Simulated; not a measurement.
## Elastic-constant calculation, with input and output: BaS

- system: BaS (Fm-3m, 2 atoms in the cell)
- method: DFT, PBEsol, PAW with the program's default frozen-core files, scalar-relativistic; elastic constants from stresses of strained cells, no spin polarisation

The structure derives from an entry of the Crystallography Open Database. It belongs to a series of runs on one base structure; here: elastic constants by PAW.

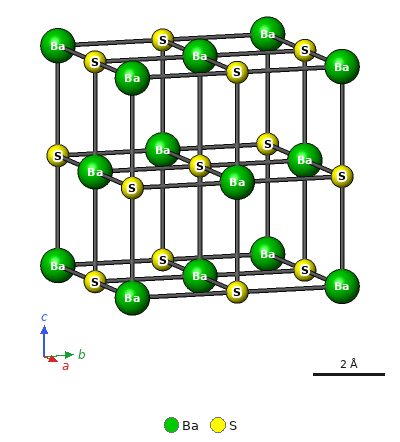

*The structure (ball-and-stick view of the cell 4 times as large as that of the calculation, set on its symmetry axes, seen slightly off an axis).*

Near neighbours in the crystal (not all of them lie inside the picture): Ba has 6 S at 3.17 Å; S has 6 Ba at 3.17 Å.

**The input**
```yaml
crystal:
  lattice:
    - [3.16629653324, 3.16629653324, 0.0]
    - [-3.16629653324, 3.16629653324, 0.0]
    - [0.0, 3.16629653324, 3.16629653324]
  atoms:
    - { symbol: Ba, position: [0.0, 0.0, 0.0] }
    - { symbol: S, position: [0.5, 0.5, 0.0] }
kpoints:
  mp_grid: { grid: [6, 6, 6] }
scf:
  occupations: { method: fixed }
hamiltonian:
  xc: pbesol
  pseudopotentials: { kind: paw }
elastic:
  mode: relaxed_ion
  stencil: two_point
  amplitude: 0.005
```

Launch command:
```bash
dft run input.yaml --threads 1 --pin off --max-ram 3072MiB --backend cpu --events-out ev --progress --plain --runs-dir out
```

**The program's output**
```
Engine: dft, x86_64-unknown-linux-gnu
Pseudopotentials: kind: paw
Pseudopotential: Ba, paw, valence charge 10, recommended cutoff 420 eV (normal), Ba.paw
Pseudopotential: S, paw, valence charge 6, recommended cutoff 420 eV (normal), S.paw
Functional definition: PBEsol
  exchange = pbesol_x
  correlation = pbesol_c
Crystal: 2 atoms, lattice volume = 63.487 Å³
Basis set: ecut = 420 eV, 1243 PW (Γ), exchange–correlation on 64×64×64 points (8 copies of the dense FFT grid, shifted against one another)
Bands: 12, of which v1, the nominal top of the filled ones, is band 8 counted from 1 (7 counted from 0)
Symmetry: 48 space group operations
Space group: Fm-3m (ITA 225), of the structure as read, at distance tolerance 4.0e-5 Å
k-points: 16 of 216
Non-local potential: Ba, projectors of the file, l = 0: 3, l = 1: 2, l = 2: 2, l = 3: 2
Non-local potential: S, projectors of the file, l = 0: 2, l = 1: 2, l = 2: 2
PAW form: soft (Blöchl's): semilocal exchange-correlation on the pseudo side does not see the compensation charge
PAW frozen core: Ba, regenerated for the run's functional, and the local potential with it (the file was generated under x = pbe(κ = 0.804, μ = 0.2195149727645171), c = pbe(β = 0.06672455060314922))
PAW frozen core: S, regenerated for the run's functional, and the local potential with it (the file was generated under x = pbe(κ = 0.804, μ = 0.2195149727645171), c = pbe(β = 0.06672455060314922))
PAW one-centre angular grid: Ba, 194 points (default); XC on 64 Gauss nodes
PAW one-centre angular grid: S, 110 points (default); XC on 64 Gauss nodes
Initial density: superposition of atomic densities (neutral atoms: chi_scale 0, normalization atom), corrected by the library's trained network
Initial wavefunctions: pseudopotential atomic-orbital guess
Functional: x = pbesol(κ = 0.804, μ = 0.12345679012345678), c = pbesol(β = 0.046)
SCF iter   1: F=—  HF=-6751.806502 eV  |F-HF|=—  |Δ(HF+E_count)|=         —  Δρ=4.50e-3  dr2=2.80e-2  ethr=1.77e-3  ⟨swp⟩=5.6  Hψ=1137  notcnv=0  defer=26
preconditioner: auto → none  [insulator: Δε(μ)=1.908 eV  Ē_g=11.862 eV  n_scr=14 (ndim 8)  ℏωp=17.4 eV  f_vac=0.000  ε∞_Penn≈3.2]
SCF iter   2: F=—  HF=-6751.798697 eV  |F-HF|=—  |Δ(HF+E_count)|=   7.80e-3  Δρ=1.76e-3  dr2=2.72e-3  ethr=1.75e-4  ⟨swp⟩=2.9  Hψ=434  notcnv=0  defer=29
SCF iter   3: F=—  HF=-6751.797882 eV  |F-HF|=—  |Δ(HF+E_count)|=   8.16e-4  Δρ=5.67e-4  dr2=1.76e-4  ethr=1.70e-5  ⟨swp⟩=2.9  Hψ=311  notcnv=0  defer=28
SCF iter   4: F=—  HF=-6751.797896 eV  |F-HF|=—  |Δ(HF+E_count)|=   1.42e-5  Δρ=7.60e-5  dr2=2.95e-6  ethr=1.10e-6  ⟨swp⟩=2.2  Hψ=285  notcnv=0  defer=23
SCF iter   5: F=—  HF=-6751.797890 eV  |F-HF|=—  |Δ(HF+E_count)|=   5.95e-6  Δρ=1.74e-5  dr2=4.01e-7  ethr=1.85e-8  ⟨swp⟩=2.1  Hψ=261  notcnv=0  defer=8
SCF iter   6: F=—  HF=-6751.797890 eV  |F-HF|=—  |Δ(HF+E_count)|=   8.22e-8  Δρ=3.08e-6  dr2=1.30e-8  ethr=2.50e-9  ⟨swp⟩=2.0  Hψ=244  notcnv=0  defer=1
SCF iter   7: F=—  HF=-6751.797890 eV  |F-HF|=—  |Δ(HF+E_count)|=   2.14e-9  Δρ=2.35e-7  dr2=6.84e-11  ethr=8.12e-11  ⟨swp⟩=2.1  Hψ=262  notcnv=0  defer=1
SCF iter   8: F=—  HF=-6751.797890 eV  |F-HF|=—  |Δ(HF+E_count)|=  2.73e-12  Δρ=3.86e-8  dr2=7.67e-13  ethr=4.27e-13 (applied; sched 1.00e-12)  ⟨swp⟩=2.0  Hψ=307  notcnv=0  defer=1
SCF iter   9: F=-6751.797890 eV  HF=-6751.797890 eV  |F-HF|=1.82e-12  |Δ(HF+E_count)|=  1.82e-12  Δρ=1.03e-8  dr2=6.48e-14  ethr=1.00e-12  ⟨swp⟩=7.1  Hψ=1226  notcnv=0
SCF 1 converged in 9 iterations: F = -6751.797890 eV  dr2 = 6.48e-14
  greatest PAW one-centre occupation: 0.955 electrons in one spin orbital (limit 2), on the Ba atom at site 0 (counted from 0), in its partial waves of l = 0
Crystal: 2 atoms, lattice volume = 63.170 Å³
Symmetry: 16 space group operations
k-points: 30 of 216
Initial density: handed on by an earlier stage of this run
Initial wavefunctions: those handed on with the density
iter 1 solved again at ethr=2.19e-7 eV; its pass at ethr=3.10e-3 eV (dr2=3.51e-5 eV) is discarded
SCF iter   1: F=—  HF=-6751.797426 eV  |F-HF|=—  |Δ(HF+E_count)|=         —  Δρ=2.93e-4  dr2=8.16e-5  ethr=2.19e-7  ⟨swp⟩=3.5  Hψ=2454  notcnv=0  defer=56
eigensolver tolerance schedule calibrated: the retry pair's looser diagonalisation under-reported the residual by θ = 0.57 (0.14/decade); ethr = c·dr2/N_el runs at the constant in force after the calibration composes with the one it found (an armed cap, an earlier calibration), c = 5.3e-2
preconditioner: auto → none  [insulator: Δε(μ)=2.020 eV  Ē_g=11.913 eV  n_scr=14 (ndim 8)  ℏωp=17.5 eV  f_vac=0.000  ε∞_Penn≈3.2]
SCF iter   2: F=—  HF=-6751.797396 eV  |F-HF|=—  |Δ(HF+E_count)|=   3.06e-5  Δρ=1.10e-4  dr2=1.07e-5  ethr=2.19e-7  ⟨swp⟩=2.4  Hψ=574  notcnv=0  defer=38
SCF iter   3: F=—  HF=-6751.797394 eV  |F-HF|=—  |Δ(HF+E_count)|=   1.49e-6  Δρ=3.80e-5  dr2=1.53e-6  ethr=3.55e-8  ⟨swp⟩=2.0  Hψ=568  notcnv=0  defer=11
SCF iter   4: F=—  HF=-6751.797394 eV  |F-HF|=—  |Δ(HF+E_count)|=   6.66e-7  Δρ=1.32e-5  dr2=8.94e-8  ethr=5.05e-9  ⟨swp⟩=2.0  Hψ=480  notcnv=0  defer=3
SCF iter   5: F=—  HF=-6751.797394 eV  |F-HF|=—  |Δ(HF+E_count)|=   4.34e-8  Δρ=2.07e-6  dr2=2.41e-9  ethr=2.96e-10  ⟨swp⟩=2.8  Hψ=578  notcnv=0  defer=3
SCF iter   6: F=—  HF=-6751.797394 eV  |F-HF|=—  |Δ(HF+E_count)|=   1.50e-9  Δρ=2.51e-7  dr2=3.06e-11  ethr=7.98e-12  ⟨swp⟩=2.0  Hψ=577  notcnv=0  defer=3
SCF iter   7: F=—  HF=-6751.797394 eV  |F-HF|=—  |Δ(HF+E_count)|=  5.37e-11  Δρ=4.31e-8  dr2=8.97e-13  ethr=1.01e-13 (applied; sched 1.00e-12)  ⟨swp⟩=2.0  Hψ=584  notcnv=0  defer=3
SCF iter   8: F=-6751.797394 eV  HF=-6751.797394 eV  |F-HF|=9.09e-13  |Δ(HF+E_count)|=  2.73e-12  Δρ=2.82e-9  dr2=4.84e-15  ethr=1.00e-12  ⟨swp⟩=5.0  Hψ=1378  notcnv=0
SCF 2 converged in 8 iterations: F = -6751.797394 eV  dr2 = 4.84e-15
Crystal: 2 atoms, lattice volume = 63.804 Å³
iter 1 solved again at ethr=3.42e-10 eV; its pass at ethr=3.10e-3 eV (dr2=5.47e-8 eV) is discarded
SCF iter   1: F=—  HF=-6751.797362 eV  |F-HF|=—  |Δ(HF+E_count)|=         —  Δρ=8.95e-6  dr2=5.73e-8  ethr=3.42e-10  ⟨swp⟩=2.0  Hψ=2157  notcnv=0  defer=33
preconditioner: auto → none  [insulator: Δε(μ)=2.040 eV  Ē_g=11.894 eV  n_scr=14 (ndim 8)  ℏωp=17.4 eV  f_vac=0.000  ε∞_Penn≈3.1]
SCF iter   2: F=—  HF=-6751.797357 eV  |F-HF|=—  |Δ(HF+E_count)|=   5.66e-6  Δρ=3.21e-6  dr2=6.78e-9  ethr=3.42e-10  ⟨swp⟩=2.0  Hψ=475  notcnv=0  defer=33
SCF iter   3: F=—  HF=-6751.797357 eV  |F-HF|=—  |Δ(HF+E_count)|=  1.86e-10  Δρ=1.30e-6  dr2=1.43e-9  ethr=4.23e-11  ⟨swp⟩=2.5  Hψ=534  notcnv=0  defer=33
SCF iter   4: F=—  HF=-6751.797357 eV  |F-HF|=—  |Δ(HF+E_count)|=  3.46e-11  Δρ=3.30e-7  dr2=2.98e-11  ethr=8.96e-12  ⟨swp⟩=2.0  Hψ=459  notcnv=0  defer=33
SCF iter   5: F=—  HF=-6751.797357 eV  |F-HF|=—  |Δ(HF+E_count)|=  5.28e-11  Δρ=2.31e-8  dr2=2.03e-13  ethr=1.86e-13 (applied; sched 1.00e-12)  ⟨swp⟩=2.5  Hψ=594  notcnv=0  defer=33
SCF iter   6: F=-6751.797357 eV  HF=-6751.797357 eV  |F-HF|=0.00e0  |Δ(HF+E_count)|=  1.82e-12  Δρ=4.05e-9  dr2=1.07e-14  ethr=1.00e-12  ⟨swp⟩=4.4  Hψ=1213  notcnv=0
SCF 3 converged in 6 iterations: F = -6751.797357 eV  dr2 = 1.07e-14
Symmetry: 8 space group operations
k-points: 46 of 216
iter 1 solved again at ethr=7.53e-8 eV; its pass at ethr=3.10e-3 eV (dr2=1.20e-5 eV) is discarded
SCF iter   1: F=—  HF=-6751.797800 eV  |F-HF|=—  |Δ(HF+E_count)|=         —  Δρ=1.08e-4  dr2=5.73e-6  ethr=7.53e-8  ⟨swp⟩=3.5  Hψ=3750  notcnv=0  defer=90
preconditioner: auto → none  [insulator: Δε(μ)=2.032 eV  Ē_g=11.904 eV  n_scr=14 (ndim 8)  ℏωp=17.4 eV  f_vac=0.000  ε∞_Penn≈3.1]
SCF iter   2: F=—  HF=-6751.797798 eV  |F-HF|=—  |Δ(HF+E_count)|=   2.26e-6  Δρ=5.34e-5  dr2=1.38e-6  ethr=3.58e-8  ⟨swp⟩=1.6  Hψ=690  notcnv=0  defer=51
SCF iter   3: F=—  HF=-6751.797800 eV  |F-HF|=—  |Δ(HF+E_count)|=   1.64e-6  Δρ=4.05e-6  dr2=7.34e-9  ethr=8.62e-9  ⟨swp⟩=2.9  Hψ=942  notcnv=0  defer=22
SCF iter   4: F=—  HF=-6751.797800 eV  |F-HF|=—  |Δ(HF+E_count)|=   1.21e-8  Δρ=5.70e-7  dr2=3.49e-10  ethr=4.59e-11  ⟨swp⟩=2.2  Hψ=886  notcnv=0  defer=22
SCF iter   5: F=—  HF=-6751.797800 eV  |F-HF|=—  |Δ(HF+E_count)|=  3.91e-11  Δρ=2.71e-7  dr2=7.36e-11  ethr=2.18e-12  ⟨swp⟩=2.0  Hψ=758  notcnv=0  defer=22
SCF iter   6: F=—  HF=-6751.797800 eV  |F-HF|=—  |Δ(HF+E_count)|=  2.73e-12  Δρ=8.93e-8  dr2=7.53e-12  ethr=4.60e-13 (applied; sched 1.00e-12)  ⟨swp⟩=2.0  Hψ=687  notcnv=0  defer=22
SCF iter   7: F=—  HF=-6751.797800 eV  |F-HF|=—  |Δ(HF+E_count)|=  9.09e-13  Δρ=1.42e-8  dr2=1.64e-13  ethr=4.70e-14 (applied; sched 1.00e-12)  ⟨swp⟩=2.0  Hψ=725  notcnv=0  defer=22
SCF iter   8: F=-6751.797800 eV  HF=-6751.797800 eV  |F-HF|=3.64e-12  |Δ(HF+E_count)|=  9.09e-13  Δρ=1.39e-9  dr2=1.07e-15  ethr=1.00e-12  ⟨swp⟩=4.7  Hψ=1848  notcnv=0
SCF 4 converged in 8 iterations: F = -6751.797800 eV  dr2 = 1.07e-15
iter 1 solved again at ethr=9.93e-12 eV; its pass at ethr=3.10e-3 eV (dr2=1.59e-9 eV) is discarded
SCF iter   1: F=—  HF=-6751.797805 eV  |F-HF|=—  |Δ(HF+E_count)|=         —  Δρ=1.52e-6  dr2=1.60e-9  ethr=9.93e-12  ⟨swp⟩=3.0  Hψ=3584  notcnv=0  defer=52
SCF iter   2: F=—  HF=-6751.797800 eV  |F-HF|=—  |Δ(HF+E_count)|=   5.13e-6  Δρ=6.72e-7  dr2=2.06e-10  ethr=9.93e-12  ⟨swp⟩=2.2  Hψ=882  notcnv=0  defer=52
SCF iter   3: F=—  HF=-6751.797800 eV  |F-HF|=—  |Δ(HF+E_count)|=  2.12e-10  Δρ=2.05e-7  dr2=3.15e-11  ethr=1.29e-12  ⟨swp⟩=2.7  Hψ=977  notcnv=0  defer=52
SCF iter   4: F=—  HF=-6751.797800 eV  |F-HF|=—  |Δ(HF+E_count)|=  1.18e-11  Δρ=8.05e-8  dr2=4.08e-12  ethr=1.97e-13 (applied; sched 1.00e-12)  ⟨swp⟩=2.0  Hψ=726  notcnv=0  defer=52
SCF iter   5: F=—  HF=-6751.797800 eV  |F-HF|=—  |Δ(HF+E_count)|=  9.09e-13  Δρ=1.51e-8  dr2=1.17e-13  ethr=2.55e-14 (applied; sched 1.00e-12)  ⟨swp⟩=2.0  Hψ=695  notcnv=0  defer=52
SCF iter   6: F=-6751.797800 eV  HF=-6751.797800 eV  |F-HF|=9.09e-13  |Δ(HF+E_count)|=  9.09e-13  Δρ=1.49e-9  dr2=5.97e-16  ethr=1.00e-12  ⟨swp⟩=4.1  Hψ=1845  notcnv=0
SCF 5 converged in 6 iterations: F = -6751.797800 eV  dr2 = 5.97e-16
SCF converged after 9 iterations
Free energy (F): -6751.797890 eV
Harris-Foulkes:  -6751.797890 eV  (|F-HF|=1.82e-12)
Internal energy: -6751.797890 eV  (E = F + TS)
E sigma→0 (E₀):  -6751.797890 eV
Fermi energy:    5.923373 eV
--- Per-component energies (eV) ---
  E_band       = -48.114257
  E_kinetic    = 276.534284
  E_local      = -392.767410  (includes V_loc(G=0)·N_el)
  E_nonlocal   = 86.761118
  E_hartree    = 123.929774
  E_xc         = -264.209007
  E_vxc        = -224.551153  (∫ρ·V_xc dr)
  E_paw        = -5724.650457  (= ΣΔE_a)
  E_vpaw       = -41.950650  (= ΣTr[D̂ρ^β])
  E_aug_tail   = -0.000000  (compensation charges beyond the density's cutoff)
  E_ewald      = -857.609575
  E_core_change = 0.213382  (= ΣΔE_core)
  E_smearing   = -0.000000  (= −TS)
  E_closure    = 0.000000  (closes the sum)
  Σ components = -6751.797890   (vs F -6751.797890, Δ=0.00e0)
--- Forces (eV/Å), atoms counted from 1 ---
  atom   1  Ba    -0.00000000     0.00000000    -0.00000000
  atom   2  S      0.00000000    -0.00000000     0.00000000
  max |Σ_I F_I| component: 2.33e-30 eV/Å
--- Stress (GPa, compression-positive) ---
       -0.014895       0.000000       0.000000
       -0.000000      -0.014895       0.000000
       -0.000000       0.000000      -0.014895
  P = ⅓ Tr σ = -0.0149 GPa (-0.149 kbar)
--- Band table (eV; the first three rows and the last of 16) ---
  k-point 0: bands = ["-19.8992", "-4.9411", "-4.9411", "-4.9411", "-4.3937", "5.9234", "5.9234", "5.9234", "9.5530", "9.8099", "9.8099", "9.8099"]
  k-point 1: bands = ["-19.8820", "-5.4879", "-4.9964", "-4.9964", "-3.7914", "4.9005", "5.8210", "5.8210", "9.1361", "10.2252", "10.7247", "10.7247"]
  k-point 2: bands = ["-19.8482", "-5.6726", "-5.1055", "-5.1055", "-3.8504", "4.8346", "5.7886", "5.7886", "8.2821", "11.2185", "11.6000", "12.7129"]
  k-point 15: bands = ["-19.8349", "-5.8626", "-5.2482", "-5.1397", "-3.4872", "4.6377", "5.2688", "5.3426", "10.3126", "10.4332", "12.6891", "13.0012"]
--- Elastic constants: 2 strain directions × 2 members + reference (group order 48) ---
  dense FFT box of the reference and of every strained cell: 32×32×32
  strains applied: 11, 23; error gains: componentwise 1.00 (the most a stress slope's error grows in a printed constant), spectral 1.73 (1 for all six strains in a standard setting)
  C = ∂σ_k/∂η_j (tension-positive GPa; Voigt order 11 22 33 23 13 12):
       103.966     17.700     17.700      0.000      0.000     -0.000
        17.700    103.966     17.700      0.000      0.000     -0.000
        17.700     17.700    103.966      0.000      0.000     -0.000
         0.000      0.000     -0.000     18.256      0.000     -0.000
        -0.000     -0.000      0.000     -0.000     18.256      0.000
         0.000     -0.000      0.000     -0.000      0.000     18.256
  reference stress σ⁰ (GPa):      0.015      0.015      0.015     -0.000     -0.000     -0.000
  C* (energy form; C + prestress term) asymmetry max|C*_kj − C*_jk| = 9.264e-17 GPa — a small one proves nothing (zero by symmetry where the batch's group is 432, −43m or m−3m); a large one is finite-difference/SCF noise where every solve meets its electron count
  moduli (Voigt/Reuss/Hill, GPa): K = 46.46/46.46/46.46   G = 28.21/23.73/25.97   E = 65.67   ν = 0.264
  mechanically stable: yes (min eigenvalue of sym C = 18.26 GPa)
  strain η (Voigt 11):  stress-route row diagonal C_11 = 103.97 GPa, energy-path curvature d²(F+E_count+ΔE)/dδ²/Ω₀ = 103.94 GPa
         δ    σ_11 (GPa)             F (eV)   n_scf  n_hpsi   n_pw
    -5.000e-3      -0.5222       -6751.7973937       8    7855   1254   relax 0 steps, max|allowed force component| 1.58e-30 eV/Å
     5.000e-3       0.5174       -6751.7973566       6    6092   1267   relax 0 steps, max|allowed force component| 9.86e-32 eV/Å
  strain η (Voigt 23):  stress-route row diagonal C_44 = 18.26 GPa, energy-path curvature d²(F+E_count+ΔE)/dδ²/Ω₀ = 18.25 GPa
         δ    σ_23 (GPa)             F (eV)   n_scf  n_hpsi   n_pw
    -5.000e-3      -0.0913       -6751.7977996       8   11302   1260   relax 0 steps, max|allowed force component| 1.26e-30 eV/Å
     5.000e-3       0.0913       -6751.7977996       6    9721   1260   relax 0 steps, max|allowed force component| 3.61e-30 eV/Å
```

**File elastic.tsv**
```
# convention: tension-positive GPa; Voigt order 11 22 33 23 13 12; engineering shear strains; stresses and constants hold the Pulay correction, whose part of sigma0, of c and of each member's stress the lines and columns named pulay_correction_..._gpa give (of
# sigma0_gpa = 1.4894827160e-2 1.4894827160e-2 1.4894827160e-2 -9.2644447322e-17 -6.9483335492e-17 -6.9483335492e-17
# pulay_correction_sigma0_gpa = -2.0012659037e-3 -2.0012659037e-3 -2.0012659037e-3 1.4136420795e-21 2.1204631192e-21 -6.3613893577e-21
# c_energy_asymmetry_gpa = 9.2644447322e-17
# group_order = 48
# error_gain_componentwise = 1.0000000000e0	error_gain_spectral = 1.7320508076e0
# k_voigt_gpa = 4.6455111745e1	k_reuss_gpa = 4.6455111745e1	k_hill_gpa = 4.6455111745e1
# g_voigt_gpa = 2.8206731729e1	g_reuss_gpa = 2.3730638229e1	g_hill_gpa = 2.5968684979e1
# youngs_gpa = 6.5669506185e1	poisson = 2.6439799010e-1
# min_eigenvalue_gpa = 1.8255979052e1	stable = true
# k	c_k1_gpa	c_k2_gpa	c_k3_gpa	c_k4_gpa	c_k5_gpa	c_k6_gpa	c_energy_k1_gpa	c_energy_k2_gpa	c_energy_k3_gpa	c_energy_k4_gpa	c_energy_k5_gpa	c_energy_k6_gpa	pulay_correction_c_k1_gpa	pulay_correction_c_k2_gpa	pulay_correction_c_k3_gpa	pulay_correction_c_k4_gpa	pu
```

**Key numbers**

```csv
quantity,value
outcome,converged
space group (tolerance 0.01 Å),Fm-3m (225)
electrons treated,16
free energy,−6751.7979 eV
Fermi energy,5.923 eV
gap on the k-point mesh,2.04 eV
pressure,−0.01 GPa
largest force (length of the vector),under 0.001 eV/Å
hardware,"1 thread of Intel Xeon (Sapphire Rapids), 64 GiB of memory available, shared host"
wall time,8 s
peak memory,0.4 GiB
```
